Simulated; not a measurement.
# KI (Fm-3m): thermal expansion from first principles

How much does KI expand with temperature?

Experimental results on record:
- volume expansion coefficient 113.7 1e-6/K near room temperature (given in “Descriptors for thermal expansion in solids”, 2017, arXiv:1701.03966)

Method: DFT r2SCAN, scalar-relativistic, plane waves, PAW, in the first sound run; inputs show where later runs differ.

## Step 1: The starting structure

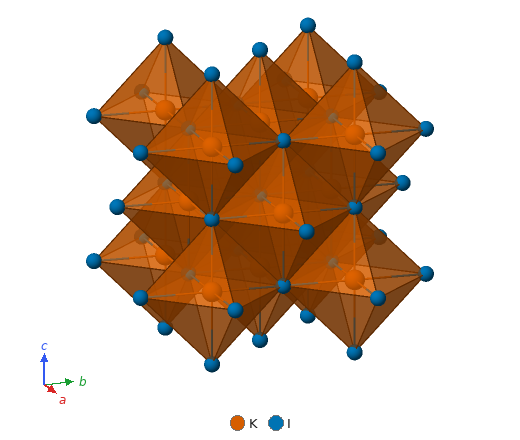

The cell as given, slightly off an axis (potassium orange, iodine blue). This picture shows the conventional cell, with its axes. Some periodic images of atoms are drawn too.

## Step 2: A first coarse run

Before spending time, one coarse run tells the gap and the pressure of the starting cell.

Contents of input.yaml:

```yaml
crystal:
  lattice:
    - [0.0, 3.532775, 3.532775]
    - [3.532775, 0.0, 3.532775]
    - [3.532775, 3.532775, 0.0]
  atoms:
    - { symbol: K, position: [0.0, 0.0, 0.0] }
    - { symbol: I, position: [0.5, 0.5, 0.5] }
kpoints:
  mp_grid: { grid: [4, 4, 4] }
hamiltonian:
  xc: r2scan
scf:
  occupations: { method: gaussian, width: 0.1 }
  lower_state_search: "off"
output:
  forces: true
  stress: true
  eigenvalues: true
```

Launch:

```
$ dft run input.yaml --threads 4 --pin off --max-ram 16384MiB --backend cpu --events-out ev --progress --plain --runs-dir out
```

Numbers of over 12 decimals in the logs are rounded to 6 here.

What it wrote:

```text
Engine: dft, aarch64-unknown-linux-gnu
Pseudopotentials: kind: paw
Pseudopotential: K, paw, valence charge 9, recommended cutoff 500 eV (meta_gga), K.paw
Pseudopotential: I, paw, valence charge 17, recommended cutoff 500 eV (meta_gga), I.paw
Functional definition: r2SCAN
  parameter k0 = 0.174
  parameter k1 = 0.065
  parameter a1 = 4.9479
  exchange = r2scan_x(k0 = k0, k1 = k1, a1 = a1)
  correlation = r2scan_c
Crystal: 2 atoms, lattice volume = 88.182 Å³
Basis set: ecut = 500 eV, 2229 PW (Γ), exchange–correlation on 160×160×160 points (64 copies of the dense FFT grid, shifted against one another)
Bands: 17, of which v1, the nominal top of the filled ones, is band 13 counted from 1 (12 counted from 0)
Symmetry: 48 space group operations
Space group: Fm-3m (ITA 225), of the structure as read, at distance tolerance 4.5e-5 Å
k-points: 8 of 64
Non-local potential: K, projectors of the file, l = 0: 3, l = 1: 2, l = 2: 2
Non-local potential: I, projectors of the file, l = 0: 2, l = 1: 2, l = 2: 2, l = 3: 2
PAW form: soft (Blöchl's): semilocal exchange-correlation on the pseudo side does not see the compensation charge
PAW frozen core: K, regenerated for the run's functional (the file was generated under x = pbe(κ = 0.804, μ = 0.219515), c = pbe(β = 0.066725))
PAW frozen core: I, regenerated for the run's functional (the file was generated under x = pbe(κ = 0.804, μ = 0.219515), c = pbe(β = 0.066725))
PAW one-centre angular grid: K, 302 points (default); XC on 160 Gauss nodes
PAW one-centre angular grid: I, 590 points (default); XC on 160 Gauss nodes
Initial density: superposition of atomic densities (neutral atoms: chi_scale 0, normalization atom), corrected by the library's trained network
Initial wavefunctions: pseudopotential atomic-orbital guess
Functional: x = r2scan, c = r2scan; τ floored in thin density (d = 2e-4 eV/Å³)
SCF iter   1: F=-9073.919929 eV  HF=-9073.911563 eV  |F-HF|=8.37e-3  |Δ(HF+E_count)|=         —  Δρ=2.53e-3  dr2=3.58e-3  dr2_τ=6.46e-4  ethr=1.77e-3  ⟨swp⟩=6.1  Hψ=811  notcnv=0
preconditioner: auto → none  [insulator: Δε(μ)=4.633 eV  Ē_g=14.546 eV  σ=0.100 eV  W_gap=1.00  n_scr=14 (ndim 8)  ℏωp=14.8 eV  f_vac=0.140  D(μ)=0.00/eV (n_scr^D=0)  ε∞_Penn≈2.0]
SCF iter   2: F=-9073.920208 eV  HF=-9073.920117 eV  |F-HF|=9.03e-5  |Δ(HF+E_count)|=   8.55e-3  Δρ=9.76e-4  dr2=3.80e-4  dr2_τ=4.78e-5  ethr=1.38e-5  ⟨swp⟩=2.5  Hψ=368  notcnv=0
SCF iter   3: F=-9073.920294 eV  HF=-9073.920278 eV  |F-HF|=1.57e-5  |Δ(HF+E_count)|=   1.61e-4  Δρ=2.48e-4  dr2=2.27e-5  dr2_τ=5.36e-6  ethr=1.46e-6  ⟨swp⟩=2.1  Hψ=268  notcnv=0
SCF iter   4: F=-9073.920296 eV  HF=-9073.920303 eV  |F-HF|=6.90e-6  |Δ(HF+E_count)|=   2.46e-5  Δρ=7.96e-5  dr2=8.60e-6  dr2_τ=4.69e-7  ethr=8.74e-8  ⟨swp⟩=2.0  Hψ=240  notcnv=0
iter 5 did not close the SCF: its close was put off for the readings that it lacked (scf_convergence_deferred on its scf_iter line)
SCF iter   5: F=-9073.920300 eV  HF=-9073.920300 eV  |F-HF|=4.72e-8  |Δ(HF+E_count)|=   3.00e-6  Δρ=9.59e-6  dr2=7.60e-8  dr2_τ=9.30e-9  ethr=3.31e-8  ⟨swp⟩=2.0  Hψ=240  notcnv=0
SCF iter   6: F=-9073.920300 eV  HF=-9073.920300 eV  |F-HF|=9.46e-10  |Δ(HF+E_count)|=   6.98e-8  Δρ=2.34e-6  dr2=2.94e-9  dr2_τ=4.04e-10  ethr=2.92e-10  ⟨swp⟩=3.5  Hψ=741  notcnv=0
SCF 1 converged in 6 iterations: F = -9073.920300 eV  dr2 = 2.94e-9
  greatest PAW one-centre occupation: 0.998 electrons in one spin orbital (limit 2), on the I atom at site 1 (counted from 0), in its partial waves of l = 2
SCF converged after 6 iterations
Free energy (F): -9073.920300 eV
Harris-Foulkes:  -9073.920300 eV  (|F-HF|=9.46e-10)
Internal energy: -9073.920300 eV  (E = F + TS)
E sigma→0 (E₀):  -9073.920300 eV
Fermi energy:    4.232486 eV
--- Per-component energies (eV) ---
  E_band       = -543.636025
  E_kinetic    = 442.747992
  E_local      = -2828.540534  (includes V_loc(G=0)·N_el)
  E_nonlocal   = -77.372304
  E_hartree    = 1340.391746
  E_xc         = -255.069066
  E_vxc        = -326.375919  (∫ρ·V_xc dr)
  E_paw        = -5627.522610  (= ΣΔE_a)
  E_vpaw       = -454.380706  (= ΣTr[D̂ρ^β])
  E_aug_tail   = -0.000036  (compensation charges beyond the density's cutoff)
  E_vtau       = 19.504471  (kinetic-family band-sum trace: ∫τ·v_τ [+ j·A + Jᵃ·Aᵃ] dr)
  E_ewald      = -2068.432357
  E_core_change = -0.123132  (= ΣΔE_core)
  E_smearing   = -0.000000  (= −TS)
  E_closure    = 0.000000  (closes the sum)
  Σ components = -9073.920300   (vs F -9073.920300, Δ=0.00e0)
--- Forces (eV/Å), atoms counted from 1 ---
  atom   1  K     -0.00000000     0.00000000    -0.00000000
  atom   2  I      0.00000000    -0.00000000     0.00000000
  max |Σ_I F_I| component: 7.97e-29 eV/Å
--- Stress (GPa, compression-positive) ---
        0.150761       0.000000       0.000000
        0.000000       0.150761       0.000000
       -0.000000       0.000000       0.150761
  P = ⅓ Tr σ = 0.1508 GPa (1.508 kbar)
--- Band table (eV; the first three rows and the last of 8) ---
  k-point 0: bands = [... 9 lower, -8.8801, 1.9261, 1.9261, 1.9261, 6.5365, 8.9870, 8.9870, 8.9870]
  k-point 1: bands = [... 9 lower, -8.7266, 1.1774, 1.7503, 1.7503, 7.5916, 9.0534, 9.6281, 9.6281]
  k-point 2: bands = [... 9 lower, -8.5816, 0.6071, 1.5898, 1.5898, 7.9540, 10.2627, 10.7084, 10.7084]
  k-point 7: bands = [... 9 lower, -8.6627, 1.1872, 1.1872, 1.3307, 8.9034, 8.9034, 9.3135, 10.9104]
```

Elapsed: 1.3 s, on 4 threads of Arm Neoverse V1, shared host; peak memory 0.58 GiB.

A gap read on the k-mesh alone can miss the band edges.

Numbers from this step:

| Quantity | Value |
| --- | --- |
| pressure | 0.1508 GPa |
| gap on the k-mesh | 4.610 eV |
| volume per atom | 44.09 Å³/atom |

The start is under 0.15 GPa at this level and looks like an insulator or semiconductor on this mesh.

## Step 3: Relaxation

Phonons are second derivatives about a minimum, so cell and atoms are relaxed first, inside the symmetry of the start.

input.yaml, the sections that differ from step 2:

```yaml
kpoints:
  mp_grid: { grid: [6, 6, 6] }
scf:
  occupations: { method: gaussian, width: 0.02 }
  lower_state_search: "off"
relax:
  adjacent_minimum: "off"
  f_tol: 0.005
  max_steps: 80
  cell: { stress_tol: 0.05 }
# crystal, hamiltonian, output: as in step 2
```

What it wrote:

```text
[...]
Crystal: 2 atoms, lattice volume = 88.182 Å³
Basis set: ecut = 500 eV, 2229 PW (Γ), exchange–correlation on 160×160×160 points (64 copies of the dense FFT grid, shifted against one another)
Bands: 17, of which v1, the nominal top of the filled ones, is band 13 counted from 1 (12 counted from 0)
Symmetry: 48 space group operations
[...]
k-points: 16 of 216
[...]
SCF iter   1: F=-9073.920531 eV  HF=-9073.912031 eV  |F-HF|=8.50e-3  |Δ(HF+E_count)|=         —  Δρ=2.50e-3  dr2=3.45e-3  dr2_τ=6.51e-4  ethr=1.77e-3  ⟨swp⟩=6.8  Hψ=1682  notcnv=0
[...]
SCF iter   6: F=-9073.920993 eV  HF=-9073.920993 eV  |F-HF|=9.77e-10  |Δ(HF+E_count)|=   2.96e-8  Δρ=1.85e-6  dr2=2.44e-9  dr2_τ=2.36e-10  ethr=3.85e-10  ⟨swp⟩=7.0  Hψ=1259  notcnv=0
SCF 1 converged in 6 iterations: F = -9073.920993 eV  dr2 = 2.44e-9
[...]
relax step   1: F+E_penalty+E_count = -9073.92099277 eV  Δ(F+E_penalty+E_count) = +0.000e0 eV  max|allowed force component| = 3.264e-29 eV/Å  Δτ_max = 0.0000 Å  P = +0.145 GPa  Ω = 88.182 Å³  (6 SCF iters, dr2 threshold 1.00e-7 eV, accepted)
Crystal: 2 atoms, lattice volume = 88.601 Å³
[...]
iter 1 solved again at ethr=4.27e-8 eV; its pass at ethr=3.10e-3 eV (dr2=1.11e-5 eV) is discarded
SCF iter   1: F=-9073.921235 eV  HF=-9073.920957 eV  |F-HF|=2.78e-4  |Δ(HF+E_count)|=         —  Δρ=9.66e-5  dr2=2.32e-5  dr2_τ=1.55e-4  ethr=4.27e-8  ⟨swp⟩=3.0  Hψ=1973  notcnv=0
eigensolver tolerance schedule calibrated: the retry pair's looser diagonalisation under-reported the residual by θ = 0.52 (0.11/decade); ethr = c·dr2/N_el runs at the constant in force after the calibration composes with the one it found (an armed cap, an earlier calibration), c = 8.7e-2
[...]
SCF iter   2: F=-9073.921253 eV  HF=-9073.921255 eV  |F-HF|=2.15e-6  |Δ(HF+E_count)|=   2.98e-4  Δρ=4.83e-5  dr2=3.66e-6  dr2_τ=1.32e-7  ethr=4.27e-8  ⟨swp⟩=2.8  Hψ=608  notcnv=0
[...]
SCF iter   4: F=-9073.921254 eV  HF=-9073.921254 eV  |F-HF|=5.57e-9  |Δ(HF+E_count)|=   2.08e-8  Δρ=5.71e-6  dr2=3.41e-8  dr2_τ=5.34e-9  ethr=1.76e-10  ⟨swp⟩=4.6  Hψ=1369  notcnv=0
SCF 2 converged in 4 iterations: F = -9073.921254 eV  dr2 = 3.41e-8
relax step   2: F+E_penalty+E_count = -9073.92125435 eV  Δ(F+E_penalty+E_count) = -2.616e-4 eV  max|allowed force component| = 1.844e-29 eV/Å  Δτ_max = 0.0000 Å  P = +0.083 GPa  Ω = 88.601 Å³  energy of the carried Pulay correction = -3.800e-5 eV  (4 SCF iters, dr2 threshold 5.28e-8 eV, accepted)
Crystal: 2 atoms, lattice volume = 89.173 Å³
[...]
SCF iter   5: F=-9073.921355 eV  HF=-9073.921355 eV  |F-HF|=5.23e-9  |Δ(HF+E_count)|=   3.81e-8  Δρ=3.31e-6  dr2=1.10e-8  dr2_τ=3.24e-10  ethr=5.14e-11  ⟨swp⟩=6.7  Hψ=1248  notcnv=0
SCF 3 converged in 5 iterations: F = -9073.921355 eV  dr2 = 1.10e-8
relax step   3: F+E_penalty+E_count = -9073.92135516 eV  Δ(F+E_penalty+E_count) = -1.008e-4 eV  max|allowed force component| = 1.200e-29 eV/Å  Δτ_max = 0.0000 Å  P = +0.002 GPa  Ω = 89.173 Å³  energy of the carried Pulay correction = -8.947e-5 eV  (5 SCF iters, dr2 threshold 1.74e-8 eV, accepted)
[...]
SCF iter   1: F=-9073.921438 eV  HF=-9073.921359 eV  |F-HF|=7.89e-5  |Δ(HF+E_count)|=         —  Δρ=9.22e-5  dr2=1.55e-7  dr2_τ=4.61e-8  ethr=4.33e-7  ⟨swp⟩=3.0  Hψ=2479  notcnv=0
eigensolver tolerance schedule: the retry pair's looser diagonalisation over-reported the residual by 723.24 of it (diagonalisation noise at 0.11 of the residual, at the tolerance the schedule requests for it); recorded, not acted on — ethr = c·dr2/N_el stays at c = 1.0e-1
[...]
SCF iter   2: F=-9073.921438 eV  HF=-9073.921464 eV  |F-HF|=2.65e-5  |Δ(HF+E_count)|=   1.06e-4  Δρ=4.61e-5  dr2=3.68e-8  dr2_τ=8.19e-7  ethr=5.97e-10  ⟨swp⟩=2.6  Hψ=512  notcnv=0
[...]
SCF iter   5: F=-9073.921438 eV  HF=-9073.921438 eV  |F-HF|=4.73e-11  |Δ(HF+E_count)|=   1.18e-9  Δρ=1.27e-7  dr2=1.30e-11  dr2_τ=1.55e-12  ethr=1.00e-12  ⟨swp⟩=5.7  Hψ=1475  notcnv=0
SCF 4 converged in 5 iterations: F = -9073.921438 eV  dr2 = 1.30e-11
relax step   4: F+E_penalty+E_count = -9073.92143785 eV  Δ(F+E_penalty+E_count) = -8.269e-5 eV  max|allowed force component| = 1.607e-29 eV/Å  Δτ_max = 0.0000 Å  P = +0.003 GPa  Ω = 89.173 Å³  stress off target by 2.88e-3 GPa  SCF on the basis re-selected at this cell (its energy is not comparable with the rows above)  (5 SCF iters)
basis re-selected at this cell: Δ(F+E_penalty+E_count) = -8.269e-5 eV, ΔP = +0.001 GPa vs the last step (what re-selecting the basis moved, of the pressure what is left beyond the Pulay correction that the steps carried, after the strain that the cell walked since its last selection, with what the two solves' SCF thresholds leave and, on support functions, any second-order correction that the steps lacked; it is no m [...]
SCF converged after 5 iterations
Free energy (F): -9073.921438 eV
[...]
Internal energy: -9073.921438 eV  (E = F + TS)
E sigma→0 (E₀):  -9073.921438 eV
Fermi energy:    4.129089 eV
[...]
--- Stress (GPa, compression-positive) ---
        0.002883      -0.000000      -0.000000
       -0.000000       0.002883      -0.000000
       -0.000000      -0.000000       0.002883
  P = ⅓ Tr σ = 0.0029 GPa (0.029 kbar)
--- Band table (eV; the first three rows and the last of 16) ---
  k-point 0: bands = [... 9 lower, -8.9513, 1.8379, 1.8379, 1.8379, 6.4201, 8.9046, 8.9046, 8.9046]
  k-point 1: bands = [... 9 lower, -8.8775, 1.4392, 1.7505, 1.7505, 7.0275, 8.7932, 9.2069, 9.2069]
  k-point 2: bands = [... 9 lower, -8.7362, 0.8101, 1.5874, 1.5874, 7.7227, 9.4335, 9.9396, 9.9396]
  k-point 15: bands = [... 9 lower, -8.7575, 0.9680, 1.2780, 1.3077, 7.9872, 8.9434, 9.7854, 10.9055]
--- Relaxed structure (3 steps of the walk, 3 accepted, 1 SCFs on fresh bases) ---
  F+E_penalty+E_count = -9073.92143785 eV   max|allowed force component| = 1.607e-29 eV/Å   (the final SCF, on the basis selected at the relaxed cell)
  cell:  # Å, volume = 89.1728 Å³
    - [0, 3.545963, 3.545963]
    - [3.545963, 0, 3.545963]
    - [3.545963, 3.545963, 0]
  atoms:
    - { symbol: K, position: [0, 0, 0] }
    - { symbol: I, position: [0.5, 0.5, 0.5] }
```

Elapsed: 6 s, on 4 threads; peak memory 0.64 GiB; 22 s of CPU time.

The steps of the relaxation:

| step | energy less that of the first step (eV) | largest force component (eV/Å) | pressure (GPa) | volume (Å³) |
| --- | --- | --- | --- | --- |
| 1 | 0.0000 | 0.0000 | 0.15 | 88.18 |
| 2 | -0.0003 | 0.0000 | 0.08 | 88.60 |
| 3 | -0.0004 | 0.0000 | 0.00 | 89.17 |
| 4* | -0.0004 | 0.0000 | 0.00 | 89.17 |

Relaxation steps marked * repeat the geometry before them on a plane-wave basis chosen anew for their cell, so energy and pressure can jump there.

The run keeps the 48 symmetry operations that it works with, so distortions that break them were not tested.

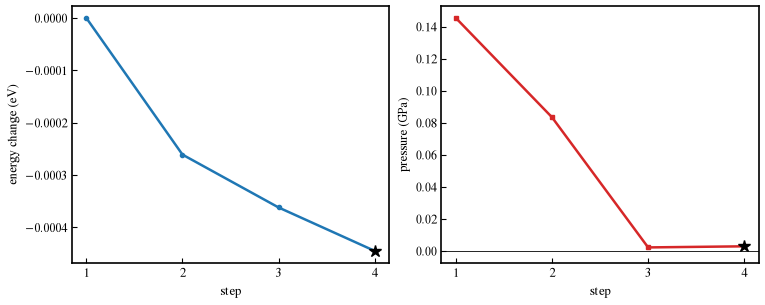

Energy and pressure along the relaxation. Stars mark steps on a basis chosen anew.

| conventional cell, symmetrised | before | after | change |
| --- | --- | --- | --- |
| a (Å) | 7.066 | 7.092 | +0.4 % |
| b (Å) | 7.066 | 7.092 | +0.4 % |
| c (Å) | 7.066 | 7.092 | +0.4 % |
| volume (Å³/atom) | 44.09 | 44.59 | +1.1 % |

Final coordinates:

```xyz
2
Lattice="0.0000 3.5460 3.5460 3.5460 0.0000 3.5460 3.5460 3.5460 0.0000" Properties=species:S:1:pos:R:3 pbc="T T T"
K     0.0000    0.0000    0.0000
I     3.5460    3.5460    3.5460
```

Numbers from this step:

```
pressure          : 0.002883 GPa
gap on the k-mesh : 4.582 eV
volume per atom   : 44.59 Å³/atom
```

The relaxation ends with a pressure of 0.00 GPa.

## Step 4: Relaxing to small residual forces and stress

The thresholds are tightened for a last relaxation ahead of the phonons, and where mesh or smearing change with them the cell follows.

Contents of input.yaml:

```yaml
crystal:
  lattice:
    - [0.0, 3.5459628246, 3.5459628246]
    - [3.5459628246, 0.0, 3.5459628246]
    - [3.5459628246, 3.5459628246, 0.0]
  atoms:
    - { symbol: K, position: [0.0, 0.0, 0.0] }
    - { symbol: I, position: [0.5, 0.5, 0.5] }
kpoints:
  mp_grid: { grid: [8, 8, 8] }
hamiltonian:
  xc: r2scan
scf:
  occupations: { method: fixed }
  lower_state_search: "off"
output:
  forces: true
  stress: true
  eigenvalues: true
  write_density: true
  write_potential: true
  elf: true
  volumetric_format: npy
relax:
  adjacent_minimum: "off"
  f_tol: 0.001
  max_steps: 60
  cell: { stress_tol: 0.01 }
```

What it wrote:

```text
[...]
Crystal: 2 atoms, lattice volume = 89.173 Å³
Basis set: ecut = 500 eV, 2229 PW (Γ), exchange–correlation on 160×160×160 points (64 copies of the dense FFT grid, shifted against one another)
Bands: 17, of which v1, the nominal top of the filled ones, is band 13 counted from 1 (12 counted from 0)
Symmetry: 48 space group operations
[...]
k-points: 29 of 512
[...]
SCF iter   1: F=-9073.920607 eV  HF=-9073.912465 eV  |F-HF|=8.14e-3  |Δ(HF+E_count)|=         —  Δρ=2.48e-3  dr2=3.52e-3  dr2_τ=6.43e-4  ethr=1.77e-3  ⟨swp⟩=5.1  Hψ=2509  notcnv=0  defer=52
[...]
SCF iter   6: F=-9073.921461 eV  HF=-9073.921461 eV  |F-HF|=5.04e-10  |Δ(HF+E_count)|=   7.04e-8  Δρ=2.24e-6  dr2=2.10e-9  dr2_τ=3.57e-10  ethr=1.20e-10  ⟨swp⟩=11.2  Hψ=4331  notcnv=0
SCF 1 converged in 6 iterations: F = -9073.921461 eV  dr2 = 2.10e-9
[...]
relax step   1: F+E_penalty+E_count = -9073.92146089 eV  Δ(F+E_penalty+E_count) = +0.000e0 eV  max|allowed force component| = 3.589e-29 eV/Å  Δτ_max = 0.0000 Å  P = +0.003 GPa  Ω = 89.173 Å³  (6 SCF iters, dr2 threshold 1.00e-7 eV, accepted)
[...]
SCF iter   5: F=-9073.921461 eV  HF=-9073.921461 eV  |F-HF|=5.46e-12  |Δ(HF+E_count)|=  1.82e-12  Δρ=8.30e-9  dr2=3.76e-14  dr2_τ=2.30e-14  ethr=1.00e-12  ⟨swp⟩=9.6  Hψ=3098  notcnv=0
SCF 2 converged in 5 iterations: F = -9073.921461 eV  dr2 = 3.76e-14
relax step   2: F+E_penalty+E_count = -9073.92146089 eV  Δ(F+E_penalty+E_count) = -9.532e-10 eV  max|allowed force component| = 3.372e-29 eV/Å  Δτ_max = 0.0000 Å  P = +0.003 GPa  Ω = 89.173 Å³  stress off target by 2.83e-3 GPa  SCF on the basis re-selected at this cell (its energy is not comparable with the rows above)  (5 SCF iters)
[...]
SCF converged after 5 iterations
Free energy (F): -9073.921461 eV
[...]
Internal energy: -9073.921461 eV  (E = F + TS)
E sigma→0 (E₀):  -9073.921461 eV
Fermi energy:    1.837923 eV
[...]
--- Stress (GPa, compression-positive) ---
        0.002834      -0.000000       0.000000
        0.000000       0.002834      -0.000000
        0.000000       0.000000       0.002834
  P = ⅓ Tr σ = 0.0028 GPa (0.028 kbar)
--- Band table (eV; the first three rows and the last of 29) ---
  k-point 0: bands = [... 9 lower, -8.9513, 1.8379, 1.8379, 1.8379, 6.4201, 8.9046, 8.9046, 8.9046]
  k-point 1: bands = [... 9 lower, -8.9077, 1.5946, 1.7862, 1.7862, 6.7920, 8.8092, 9.0794, 9.0794]
  k-point 2: bands = [... 9 lower, -8.8059, 1.1042, 1.6672, 1.6672, 7.4747, 8.9526, 9.5385, 9.5385]
  k-point 28: bands = [... 9 lower, -8.7429, 1.1126, 1.1126, 1.2558, 8.8101, 8.8101, 9.1968, 10.7761]
--- Relaxed structure (1 steps of the walk, 1 accepted, 1 SCFs on fresh bases) ---
[...]
cell:  # Å, volume = 89.1728 Å³
    - [0.0, 3.5459628246, 3.5459628246]
    - [3.5459628246, 0.0, 3.5459628246]
    - [3.5459628246, 3.5459628246, 0.0]
  atoms:
    - { symbol: K, position: [0.0, 0.0, 0.0] }
    - { symbol: I, position: [0.5, 0.5, 0.5] }
```

Run time: 5 s. Hardware: 4 threads; peak memory 0.67 GiB.

Little changed from the start: no atom moved by 0.005 Å and no cell edge by 0.1 %.

Numbers from this step:

* pressure: 0.002834 GPa

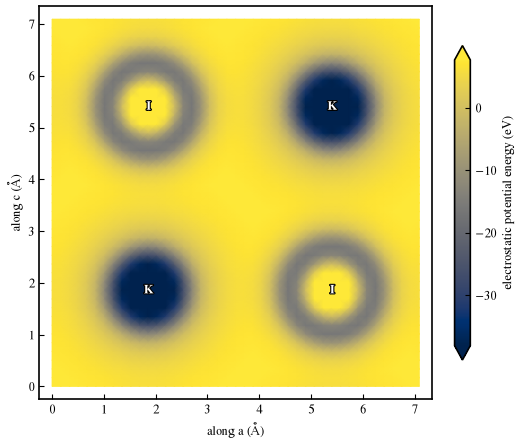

Electrostatic potential energy in the ac plane of the conventional cell at fractional y = 0.000, with atoms of K and I within 0.2 Å of it. With pseudopotentials it is smooth inside the atoms' cores, unlike the true potential. The map starts off the cell's origin, so that atoms lie inside it.

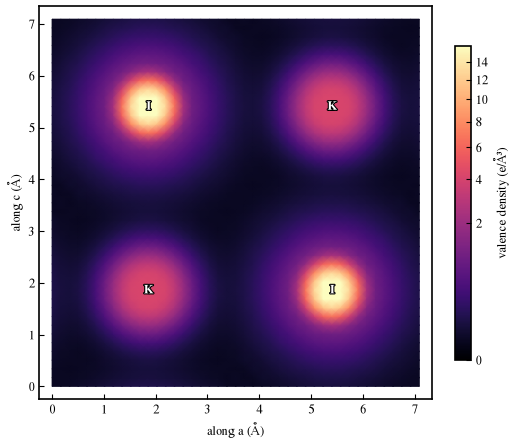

Valence density in the ac plane of the conventional cell at fractional y = 0.000, with atoms of K and I within 0.2 Å of it. It is the smooth field of the valence electrons, not physical close to the nuclei. The map starts off the cell's origin, so that atoms lie inside it. The colour scale is stretched toward low values.

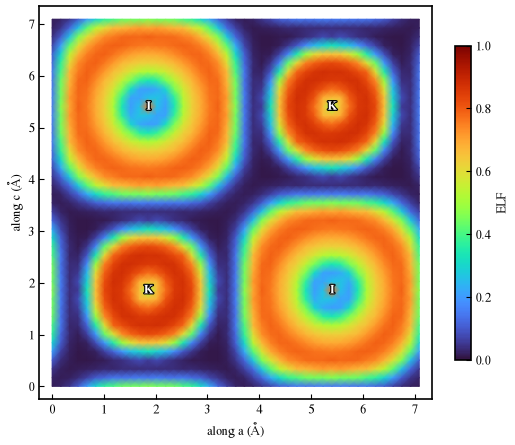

ELF in the ac plane of the conventional cell at fractional y = 0.000, with atoms of K and I within 0.2 Å of it. It is the smooth field of the valence electrons, not physical close to the nuclei. The map starts off the cell's origin, so that atoms lie inside it.

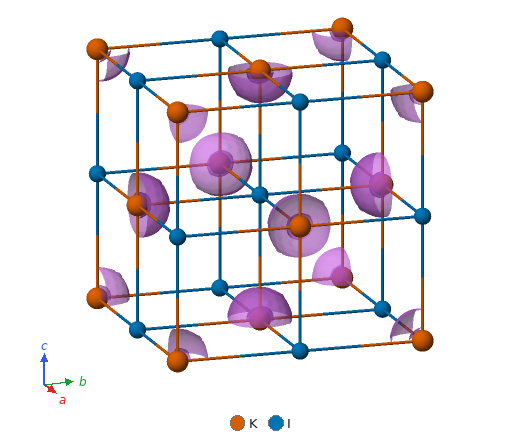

Surface of ELF = 0.8.

The residual pressure is 0.0028 GPa, small enough for phonons.

(Part 1 of 4 ends here.)

[Logs are printed without paths, hosts, clocks, repeated set-up lines and the standing remarks that a program may print on its own settings, such as how far it seeks lower states.]

[Hosts, paths, dates, database ids (printed as entryN), source tags and the programs' standing remarks are cut or masked in the printed files.]

[A step with changed settings may run another functional than the one named; its input shows which.]
